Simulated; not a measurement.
**Run report: H₂, geometry relaxation**

System: H₂.
Method: RKS PBE0-D4/def2-TZVP.

Figures and captions count atoms from 1; the log counts them from 0 in places.

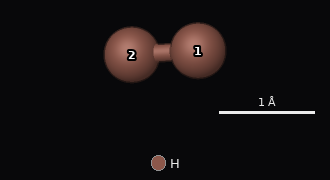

**Figure 1.** The structure as given in the input (ball-and-stick view, seen at a tilt; atoms are numbered from 1 in the order of the input). Bond lengths as drawn: H–H 0.75 Å.

Input:
```yaml
crystal:
  periodic: [false, false, false]
  atoms:
    - {symbol: H, position_ang: [-2.352626, -0.568056, 1.148330]}
    - {symbol: H, position_ang: [-2.267498, 0.156309, 1.320756]}
basis:
  gaussian: {orbitals: def2-TZVP}
hamiltonian: {xc: pbe0, dispersion: d4}
relax: {f_tol: 0.005, max_steps: 200}
```

Run as:
```bash
dft run in.yaml --threads 4 --pin off --events-out ev --progress --plain --max-ram 9574MiB
```

What the program printed:
```
Functional definition: PBE0
  name "PBE0"
  cite "Adamo & Barone, J. Chem. Phys. 110, 6158 (1999) doi:10.1063/1.478522"
  cite "Perdew, Burke & Ernzerhof, Phys. Rev. Lett. 77, 3865 (1996) doi:10.1103/PhysRevLett.77.3865"
  parent pbe
  parameter a = 0.25
  parameter kappa = 0.804
  parameter beta = 0.06672455060314922
  exchange = (1 - a)*pbe_x(kappa = kappa, mu = beta*pi^2/3) + a*exact_x
  correlation = pbe_c(beta = beta)
88 factors; their error is unknown
mean field evaluation 1: about -31.7050 eV, gradient 5.0e0 eV
mean field evaluation 2: about -31.7886 eV, gradient 7.3e-1 eV
mean field evaluation 4: about -31.7884 eV, gradient 5.9e-2 eV
mean field evaluation 8: about -31.7885 eV, gradient 1.7e-5 eV
mean field -31.78845182 eV, -1.1682040574 hartree, gradient 1.7e-5 eV, S^2 0.000000; 0 other end points of the search recorded, 0 dependent functions left out
the calculation of the forces begins
reference -31.78846771 eV, -1.1682046412 hartree; 1, 1 occupied and 11, 11 virtual orbitals, 88 factors
relax step   1: F+E_penalty+E_count = -31.79005954 eV  Δ(F+E_penalty+E_count) = +0.000e0 eV  max|allowed force component| = 1.153e-1 eV/Å  Δτ_max = 0.0000 Å  (15 SCF iters, accepted)
these checks for a lower state are left out or cut short: starts, cluster_reference, orbital_swaps, neighbouring_geometries, increment
88 factors; their error is unknown
mean field evaluation 16: about -31.7887 eV, gradient 8.2e-6 eV
mean field -31.78865266 eV, -1.1682114382 hartree, gradient 8.2e-6 eV, S^2 0.000000; 0 other end points of the search recorded, 0 dependent functions left out
the calculation of the forces begins
reference -31.78866852 eV, -1.1682120211 hartree; 1, 1 occupied and 11, 11 virtual orbitals, 88 factors
relax step   2: F+E_penalty+E_count = -31.79025922 eV  Δ(F+E_penalty+E_count) = -1.997e-4 eV  max|allowed force component| = 2.272e-3 eV/Å  Δτ_max = 0.0016 Å  (18 SCF iters, accepted)
88 factors; their error is unknown
mean field -31.78865266 eV, -1.1682114382 hartree, gradient 8.1e-6 eV, S^2 0.000000; 1 other end points of the search recorded, 0 dependent functions left out
the calculation of the forces begins
reference -31.78866852 eV, -1.1682120211 hartree; 1, 1 occupied and 11, 11 virtual orbitals, 88 factors
Total energy: -31.79027508 eV, -1.1682710611 hartree
Atom 0 at    -2.352440    -0.566474     1.148706 Å, force     0.000267     0.002272     0.000541 eV/Å
Atom 1 at    -2.267684     0.154727     1.320380 Å, force    -0.000267    -0.002272    -0.000541 eV/Å
Dipole moment:     0.000000     0.000000     0.000000 e Å
```

Trajectory as extended XYZ (Å, eV, eV/Å), 2 frames, from step=1 to step=2:
```
2
Properties=species:S:1:pos:R:3:forces:R:3 step=1 energy=-31.79006
H    -2.3526   -0.5681    1.1483    0.0135   0.1153   0.0274
H    -2.2675    0.1563    1.3208   -0.0135  -0.1153  -0.0274
2
Properties=species:S:1:pos:R:3:forces:R:3 step=2 energy=-31.79026
H    -2.3524   -0.5665    1.1487    0.0003   0.0023   0.0005
H    -2.2677    0.1547    1.3204   -0.0003  -0.0023  -0.0005
```

Results in brief:

- outcome: converged
- total energy: −31.7903 eV
- mean-field energy: −31.7887 eV
- dispersion energy: −0.0016 eV
- SCF solution under orbital rotations: stable
- largest force (length of the vector) at the end: 0.002 eV/Å
- dipole moment: 0.00 D
- hardware: 4 threads of Intel Xeon, 15 GiB of memory available, shared host
- peak memory: 0.49 GiB
